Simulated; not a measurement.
**Ba2SrN2: what the settings do to the optical spectrum**

Settings are changed, step by step, from a base run on Ba2SrN2.

Program: an electronic-structure code. Level of theory: DFT, PBE, plane-wave PAW, default files, scalar-relativistic, independent-particle optical response without local fields. Results are calculated unless marked as measured.

### Step 1. The starting structure

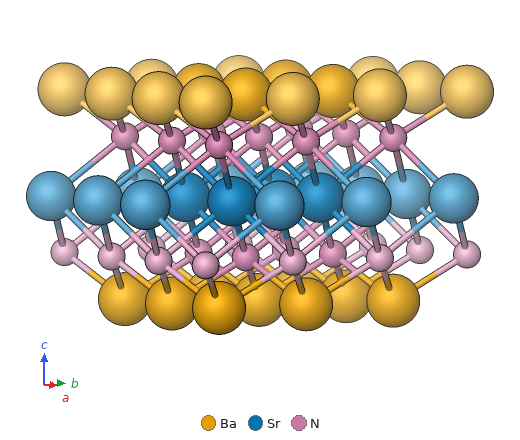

The starting structure, seen from the side, with the c axis up (barium orange, strontium blue, nitrogen pink). 2×2×1 cells are drawn. Some periodic images of atoms are drawn too.

The cell holds 5 atoms: 2 Ba, 1 Sr and 2 N. Its edges and angles: a = 3.931 Å, b = 3.931 Å, c = 35.819 Å, α = 90.0°, β = 90.0°, γ = 120.0°. It derives from Ba2SrN2. One layer cut from layered Ba2SrN2. Vacuum lies along c. The height across the vacuum is the one that the program set for its solve, not the one typed.

Structure file:

```cif
data_structure
_symmetry_space_group_name_H-M 'P 1'
_symmetry_Int_Tables_number 1
_cell_length_a 3.9306
_cell_length_b 3.9306
_cell_length_c 35.8190
_cell_angle_alpha 90.000
_cell_angle_beta 90.000
_cell_angle_gamma 120.000
_cell_volume 479.24
loop_
_atom_site_label
_atom_site_type_symbol
_atom_site_fract_x
_atom_site_fract_y
_atom_site_fract_z
_atom_site_occupancy
Ba1 Ba 0.00000 0.00000 0.22335 1
Ba2 Ba 0.33333 0.66667 0.39112 1
Sr3 Sr 0.66667 0.33333 0.30723 1
N4 N 0.00000 0.00000 0.35463 1
N5 N 0.33333 0.66667 0.25984 1
```

### Step 2. Relaxation

The structure was built or cut out here, so it is relaxed before any spectrum is computed.

This step: DFT, PBE, plane-wave PAW, default files, scalar-relativistic, relaxation.

File input.yaml:

```yaml
crystal:
  lattice:
    - [3.93057361, 0.0, 0.0]
    - [-1.96528681, 3.4039766, 0.0]
    - [0.0, 0.0, 22.00948249]
  atoms:
    - { symbol: Ba, position: [0.0, 0.0, 0.3634797] }
    - { symbol: Ba, position: [0.33333333, 0.66666667, 0.6365203] }
    - { symbol: Sr, position: [0.66666667, 0.33333333, 0.5] }
    - { symbol: "N", position: [0.0, 0.0, 0.57712873] }
    - { symbol: "N", position: [0.33333333, 0.66666667, 0.42287127] }
  periodic: [true, true, false]
kpoints:
  mp_grid: { grid: [8, 8, 1] }
scf:
  occupations: { method: fermi_dirac, width: 0.05 }
hamiltonian:
  xc: pbe
  pseudopotentials: { kind: paw }
output:
  forces: true
  stress: true
relax:
  f_tol: 0.02
  max_steps: 50
  cell: {}
```

Run with:

```
$ dft run input.yaml --threads 4 --pin off --max-ram 8192MiB --backend cpu --events-out ev --progress --plain --runs-dir out
```

Numbers of over 12 decimals in the logs are rounded to 6 here.

Output:

```text
[...]
cell:  # Å, volume = 472.3311 Å³
    - [3.902127, 2.865859509288268e-9, 0]
    - [-1.951064, 3.379341, 0]
    - [0, 0, 35.818965]
  atoms:
    - { symbol: Ba, position: [1.902563827210964e-17, -3.537529006273603e-17, 0.224239] }
    - { symbol: Ba, position: [0.333333, 0.666667, 0.390226] }
    - { symbol: Sr, position: [0.666667, 0.333333, 0.307232] }
    - { symbol: N, position: [1.8740159148388876e-17, -3.5660769186456783e-17, 0.355030] }
    - { symbol: N, position: [0.333333, 0.666667, 0.259435] }
[key lines of the parts left out:]
SCF converged after 8 iterations
Free energy (F): -16213.463934 eV
Fermi energy:    -1.915535 eV
P = ½ c Tr σ = -0.0033 N/m
```

It took 9.3 s on 4 threads of AMD EPYC 9R45, shared host; peak memory 0.9 GiB; 32 s of CPU time.

With the open boundary the program solves in a cell lengthened to 35.8 Å along the normal; volumes below are of that cell.

The steps of the relaxation:

```
step  energy less that of the first step (eV)  largest force component (eV/Å)  volume (Å³)
   1                                   0.0000                          0.3641       479.24
   2                                   0.1992                          1.2777       475.08
   3                                  -0.0235                          0.0413       476.24
   4                                  -0.0246                          0.0303       475.33
   5                                  -0.0261                          0.0044       472.77
  6*                                  -0.0248                          0.0043       472.77
   7                                  -0.0249                          0.0000       472.33
  8*                                  -0.0248                          0.0000       472.33
```

Relaxation steps marked * repeat the geometry before them on a plane-wave basis chosen anew for their cell, so energy and pressure can jump there. Relaxation step 2 was tried and not accepted.

Forces are held to the 12 operations that the run works with; a distortion that breaks them can't arise in this run.

```
cell as run  before  after  change
      a (Å)   3.931  3.902  -0.7 %
      b (Å)   3.931  3.902  -0.7 %
```

The atoms that moved most (Å, along periodic axes as changes of fractional coordinates times the final cell, across vacuum about the mean position):

```
atom     dx     dy      dz  length
 Ba1  0.000  0.000   0.032   0.032
 Ba2  0.000  0.000  -0.032   0.032
  N5  0.000  0.000  -0.014   0.014
  N4  0.000  0.000   0.014   0.014
```

Final coordinates:

```xyz
5
Lattice="3.9021 0.0000 0.0000 -1.9511 3.3793 0.0000 0.0000 0.0000 35.8190" Properties=species:S:1:pos:R:3
Ba    0.0000    0.0000    8.0320
Ba    0.0000    2.2529   13.9775
Sr    1.9511    1.1264   11.0047
N     0.0000    0.0000   12.7168
N     0.0000    2.2529    9.2927
```

The relaxation ends with a largest force component of 3.4e-5 eV/Å.

### Step 3. Spectrum

The spectrum is a sum over vertical transitions between filled and empty bands at the fixed density, so many empty bands are needed.

This step: DFT, PBE, plane-wave PAW, default files, scalar-relativistic, independent-particle optical response without local fields.

File input.yaml:

```yaml
crystal:
  lattice:
    - [3.9021273572, 2.9e-09, 0.0]
    - [-1.9510636811, 3.3793414187, 0.0]
    - [0.0, 0.0, 20.95]
  atoms:
    - { symbol: Ba, position: [0.0, 0.0, 0.3581032631] }
    - { symbol: Ba, position: [0.3333333333, 0.6666666667, 0.6418967369] }
    - { symbol: Sr, position: [0.6666666667, 0.3333333333, 0.5] }
    - { symbol: "N", position: [0.0, 0.0, 0.581721346] }
    - { symbol: "N", position: [0.3333333333, 0.6666666667, 0.418278654] }
kpoints:
  mp_grid: { grid: [10, 10, 1] }
scf:
  occupations: { method: fermi_dirac, width: 0.1 }
hamiltonian:
  xc: pbe
  pseudopotentials: { kind: paw }
output:
  optics:
    e_range: [0, 20]
    de: 0.05
    sigma: 0.1
    drude_damping: 0.05
    nscf_kmesh: { grid: [15, 15, 1] }
    bands: { spectra_wanted_up_to: 20 }
```

Output:

```text
[...]
Crystal: 5 atoms, lattice volume = 276.260 Å³
Basis set: ecut = 420 eV, 5447 PW (Γ)
Bands: 25, of which v1, the nominal top of the filled ones, is band 20 counted from 1 (19 counted from 0)
[...]
k-points: 14 of 100
[...]
SCF 1 converged in 13 iterations: F = -16213.482794 eV  dr2 = 7.53e-13
[...]
SCF converged after 13 iterations
Free energy (F): -16213.482794 eV
[...]
Fermi energy:    2.873954 eV
[...]
(head of the table of spectra)
# eps_inf(xx yy zz) = 7.563266 7.563266 5.113235
# eps_inf_bands = all
# eps_inf_summed_bands(xx yy zz) = 7.551903 7.551903 5.101629
# eps_inf_completed(xx yy zz) = 7.563266 7.563266 5.113235
# k_sum = mesh_cells
# eps2_relative_error = 0.0003
# eps_inf_relative_error = 0.0038
# smearing_carriers = left_out (output.optics.smearing_carriers)
# f_sum_n_eff(xx yy zz) = 35.066467 35.066467 35.102190 of n_electrons = 40.000000
# f_sum_n_eff_momentum_only(xx yy zz) = 34.255645 34.255645 34.109652
# n_bands = 133
# n_bands_set_by = photon_energy
# valid_up_to_ev = 26.333734
# evaluated_top_ev = 61.750000
# all_electron_strengths = true
# band_completion = completed
# lanczos_steps = 6
# wanted_up_to_ev = 20.000000
# change_inside_cells = 0.0002 (estimated)
```

Elapsed: 67 s, on 4 threads; peak memory 2.5 GiB; 4.2 min of CPU time.

Read-outs, printed or worked out from the files:

```
static polarisability along x                         : 10.94 Å
onset (0.5 % absorbance, or the direct gap if higher) : 0.4547 eV
strongest absorbance peak                             : 3.208 eV
peak absorbance                                       : 21.80 %
least direct gap on the mesh                          : 0.4547 eV
bands summed                                          : 133
spectra valid up to                                   : 26.33 eV
program's estimate of the k-sum error in Im epsilon   : 0.03 %
electrons in the f-sum                                : 35.07
```

The absorbance of the free sheet, E ∥ x or y has structure finer than the step of the table below, so its rows give means over 1 eV, whole bins alone (the curve runs from 0 to 20 eV). Peaks (eV: height): 3.2: 21.8, 5.5: 11.2, 7.2: 10.8, 8.8: 10.9, 14.7: 15.9, 18.0: 14.0, 18.8: 14.1.

The absorbance of the free sheet, E ∥ x or y by photon energy; means over each step:

```csv
photon energy (eV),"absorbance of the free sheet, E ∥ x or y (%)"
1,3.50
2,6.38
3,15.3
4,9.19
5,8.63
6,9.06
7,9.18
8,8.65
9,9.51
10,4.63
11,4.11
12,5.58
13,5.80
14,10.3
15,12.2
16,11.3
17,11.0
18,11.7
19,13.0
```

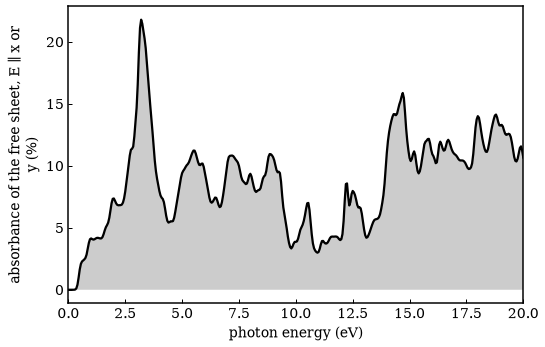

Absorbance of the free sheet, E ∥ x or y, plotted against photon energy.

### Step 4. Biaxial strain, x +4.0 %, y +4.0 %

Deforming the cell changes overlaps and with them gaps and oscillator strengths.

Changes to input.yaml since step 3:

```diff
@@ -2,4 +2,4 @@
   lattice:
-    - [3.9021273572, 2.9e-09, 0.0]
-    - [-1.9510636811, 3.3793414187, 0.0]
+    - [4.0582124515, 3.0e-09, 0.0]
+    - [-2.0291062283, 3.5145150755, 0.0]
     - [0.0, 0.0, 20.95]
```

Output:

```text
[...]
Crystal: 5 atoms, lattice volume = 298.802 Å³
Basis set: ecut = 420 eV, 5855 PW (Γ)
Bands: 25, of which v1, the nominal top of the filled ones, is band 20 counted from 1 (19 counted from 0)
[...]
k-points: 14 of 100
[...]
SCF 1 converged in 12 iterations: F = -16213.352210 eV  dr2 = 5.46e-13
[...]
SCF converged after 12 iterations
Free energy (F): -16213.352210 eV
[...]
Fermi energy:    2.506506 eV
[...]
(head of the table of spectra)
# intraband_term = drude
# n_periodic_directions = 3
# eps1_interband_at_0(xx yy zz xy xz yz) = 15.118699 15.118699 12.224411 0.000000 0.000000 -0.000000
# eps1_interband_at_0_completed(xx yy zz) = 15.128511 15.128511 12.234106
# k_sum = mesh_cells
# eps2_relative_error = 0.0005
# drude_weight_relative_error = 0.0013
# eps1_interband_at_0_relative_error = 0.0094
# f_sum_interband_n_eff(xx yy zz) = 35.091086 35.091086 35.350546
# f_sum_interband_n_eff_momentum_only(xx yy zz) = 34.250259 34.250259 34.336434
# fermi_ev = 2.506139
# fermi_mp_grid = 15 15 1
# fermi_mp_shift = 0 0 0
# occupation_method = fermi_dirac
# smearing_width_ev = 1e-1
# drude_damping_ev = 5e-2
# drude_plasma_energy_squared_ev2(xx yy zz xy xz yz) = 0.641825 0.641825 0.004439 -0.000000 0.000000 -0.000000
# drude_plasma_energy_ev(xx yy zz) = 0.801140 0.801140 0.066624
# f_sum_intraband_n_eff(xx yy zz) = 0.139087 0.139087 0.000962
# f_sum_n_eff(xx yy zz) = 35.230173 35.230173 35.351508 of n_electrons = 40.000000
```

Elapsed: 1.9 min, on 4 threads; peak memory 2.8 GiB.

This step gave:

| Property | Result |
| --- | --- |
| strongest absorbance peak | 2.989 eV |
| peak absorbance | 18.69 % |
| bands summed | 147 |
| spectra valid up to | 27.12 eV |
| program's estimate of the k-sum error in Im epsilon | 0.05 % |
| electrons in the f-sum | 35.23 |

The atoms keep their fractional positions in the strained cell; they aren't relaxed. The gap is so small that the smearing puts carriers across it; at a true gap they would be absent, and excitons are missing too. The Fermi-Dirac width of 0.1 eV acts as an electron temperature of 1200 K in the carriers' term.

The runs together. Table of absorbance of the free sheet by photon energy; read off at these points:

```csv
photon energy (eV),base run (%),"biaxial strain, x +4.0 %, y +4.0 % (%)"
0.0,0,-
1.0,4.14,3.66
2.0,7.36,7.19
3.0,14.7,18.7
3.2,21.8,17.8
4.0,7.97,6.02
5.0,9.41,11.0
6.0,9.46,6.66
7.0,10.3,9.93
8.0,9.35,7.59
9.0,10.7,5.40
10.0,3.87,5.33
11.0,3.05,3.71
12.0,4.08,2.84
13.0,4.88,4.37
14.0,11.1,7.82
14.7,15.9,16.3
15.0,10.6,8.95
15.8,12.2,10.7
16.0,10.9,8.11
17.0,10.9,10.7
18.0,14.0,11.7
18.8,14.1,14.6
19.0,13.3,13.1
20.0,10.7,9.77
```

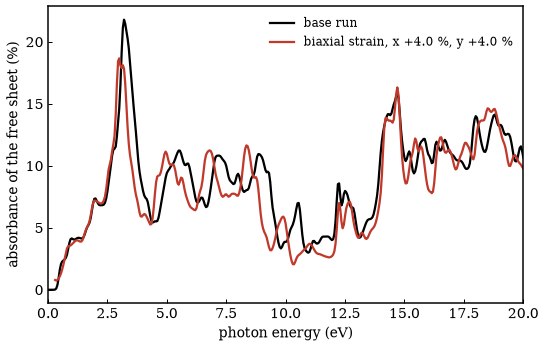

Absorbance of the free sheet, plotted against photon energy.

The strongest peak goes from 3.21 to 2.99 eV, at 1.7 times the base run's time.

### Step 5. Spin-orbit coupling

Spin-orbit coupling splits p, d and f bands, most on heavy atoms, and doubles the states to solve for.

This step: DFT, PBE, plane-wave PAW, default files, with spin-orbit coupling, independent-particle optical response without local fields.

Changes to input.yaml since step 4:

```diff
@@ -2,4 +2,4 @@
   lattice:
-    - [4.0582124515, 3.0e-09, 0.0]
-    - [-2.0291062283, 3.5145150755, 0.0]
+    - [3.9021273572, 2.9e-09, 0.0]
+    - [-1.9510636811, 3.3793414187, 0.0]
     - [0.0, 0.0, 20.95]
@@ -17,3 +17,6 @@
   xc: pbe
-  pseudopotentials: { kind: paw }
+  pseudopotentials: { kind: paw_fr }
+magnetization:
+  noncollinear: true
+  spin_orbit: true
 output:
```

Output:

```text
[...]
Crystal: 5 atoms, lattice volume = 276.260 Å³
Basis set: ecut = 420 eV, 5447 PW (Γ)
Bands: 50, of which v1, the nominal top of the filled ones, is band 40 counted from 1 (39 counted from 0)
[...]
k-points: 14 of 100
[...]
SCF 1 converged in 16 iterations: F = -16223.621871 eV  dr2 = 2.26e-12
[...]
SCF converged after 16 iterations
Magnetization: |M| = 0.0000 μB,  M = (+0.0000, +0.0000, +0.0000) μB
[...]
Free energy (F): -16223.621871 eV
[...]
Fermi energy:    2.872384 eV
[...]
(head of the table of spectra)
# eps_inf(xx yy zz) = 7.547099 7.547099 5.114194
# eps_inf_bands = all
# eps_inf_summed_bands(xx yy zz) = 7.535723 7.535723 5.102575
# eps_inf_completed(xx yy zz) = 7.547099 7.547099 5.114194
# k_sum = mesh_cells
# eps2_relative_error = 0.0014
# eps_inf_relative_error = 0.0038
# smearing_carriers = left_out (output.optics.smearing_carriers)
# f_sum_n_eff(xx yy zz) = 35.070638 35.070638 35.105170 of n_electrons = 40.000000
# f_sum_n_eff_momentum_only(xx yy zz) = 34.221076 34.221076 34.075650
# n_bands = 266
# n_bands_set_by = photon_energy
# valid_up_to_ev = 26.373557
# evaluated_top_ev = 61.850000
# all_electron_strengths = true
# band_completion = completed
# lanczos_steps = 6
# wanted_up_to_ev = 20.000000
# change_inside_cells = 0.0002 (estimated)
```

Wall time 13 min (4 threads); peak memory 5.8 GiB.

Numbers from this step:

```
static polarisability along x                         : 10.91 Å
onset (0.5 % absorbance, or the direct gap if higher) : 0.4517 eV
strongest absorbance peak                             : 3.217 eV
peak absorbance                                       : 21.58 %
least direct gap on the mesh                          : 0.4517 eV
bands summed                                          : 266
spectra valid up to                                   : 26.37 eV
program's estimate of the k-sum error in Im epsilon   : 0.14 %
electrons in the f-sum                                : 35.07
```

The gap is nearly closed at this step, so fixed occupations are doubtful.

The absorbance of the free sheet has structure finer than the step of the table below, so its rows give means over 1 eV, whole bins alone (the curve runs from 0 to 20 eV). Peaks (eV: height): base run 3.2: 21.8, 5.5: 11.2, 7.2: 10.8, 8.8: 10.9, 14.7: 15.9, 18.0: 14.0, 18.8: 14.1; spin-orbit coupling 3.2: 21.5, 5.5: 11.2, 7.2: 10.8, 8.9: 11.0, 14.3: 14.8, 16.8: 14.2, 18.4: 14.0.

The runs together. Absorbance of the free sheet against photon energy; means over each step:

```
photon energy (eV)  base run (%)  spin-orbit coupling (%)
                 1          3.50                     3.53
                 2          6.38                     6.45
                 3          15.3                     15.1
                 4          9.19                     9.23
                 5          8.63                     8.62
                 6          9.06                     9.07
                 7          9.18                     9.17
                 8          8.65                     8.67
                 9          9.51                     9.49
                10          4.63                     4.60
                11          4.11                     4.29
                12          5.58                     6.11
                13          5.80                     6.41
                14          10.3                     11.1
                15          12.2                     9.79
                16          11.3                     10.9
                17          11.0                     11.1
                18          11.7                     12.1
                19          13.0                     11.9
```

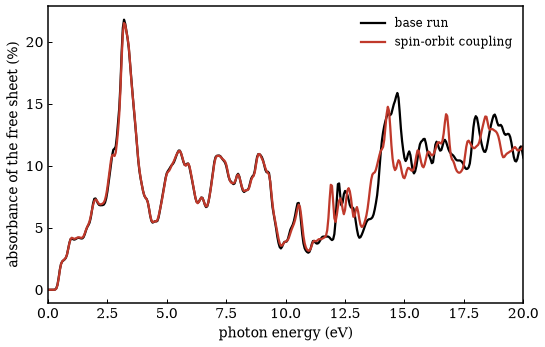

Absorbance of the free sheet against photon energy.

The static polarisability stays at 10.9 Å, the least direct gap goes from 0.455 to 0.452 eV, the onset goes from 0.455 to 0.452 eV and the strongest peak goes from 3.21 to 3.22 eV, at 12 times the base run's time.

### Step 6. Cost and result

Times are for 4 threads of AMD EPYC 9R45, shared host. The runs compared:

```
no.                                 run  strongest absorbance peak (eV)     time  memory (GiB)
  1                            spectrum                           3.208     67 s           2.5
  2  biaxial strain, x +4.0 %, y +4.0 %                           2.989  1.9 min           2.8
  3                 spin-orbit coupling                           3.217   13 min           5.8
```

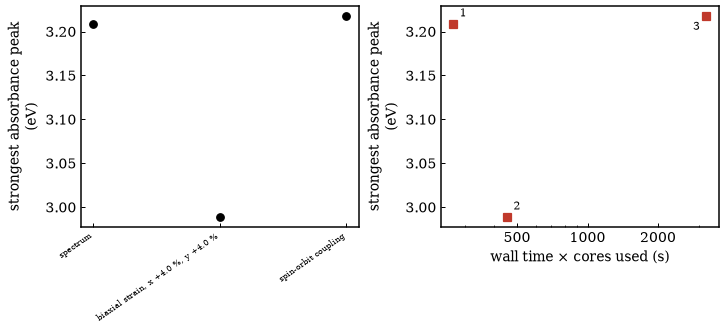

The series as plots; the last panel sets the first result against cost, with the runs numbered as in the table.

### Step 7. Summary of results

| Property | Result |
| --- | --- |
| static polarisability along x | 10.9 Å |
| onset (0.5 % absorbance, or the direct gap if higher) | 0.455 eV |
| strongest absorbance peak | 3.21 eV |
| peak absorbance | 21.8 % |

What this shows: The static polarisability changes by under 1 % in “spin-orbit coupling”. Lines 0.1 eV wide carry a tail of absorption under the direct gap, past the threshold already at 0.41 eV. Excitons and phonon-assisted transitions are missing, and so are local fields; PBE gaps are as a rule too small, which pulls the onset down and the polarisability up. In the base run ε includes the program's bounded estimate of what the bands above those summed add. Spin-orbit coupling is left out of the base run although heavy atoms are present. In the base run the cell is 20.9 Å high, and the in-plane polarisability is (ε − 1) times that height over 4π; a run in another cell uses its own height.

[Logs are printed without paths, hosts, clocks, repeated set-up lines and the standing remarks that a program may print on its own settings, such as how far it seeks lower states.]

[Hosts, paths, dates, database ids (printed as entryN), source tags and the programs' standing remarks are cut or masked in the printed files.]
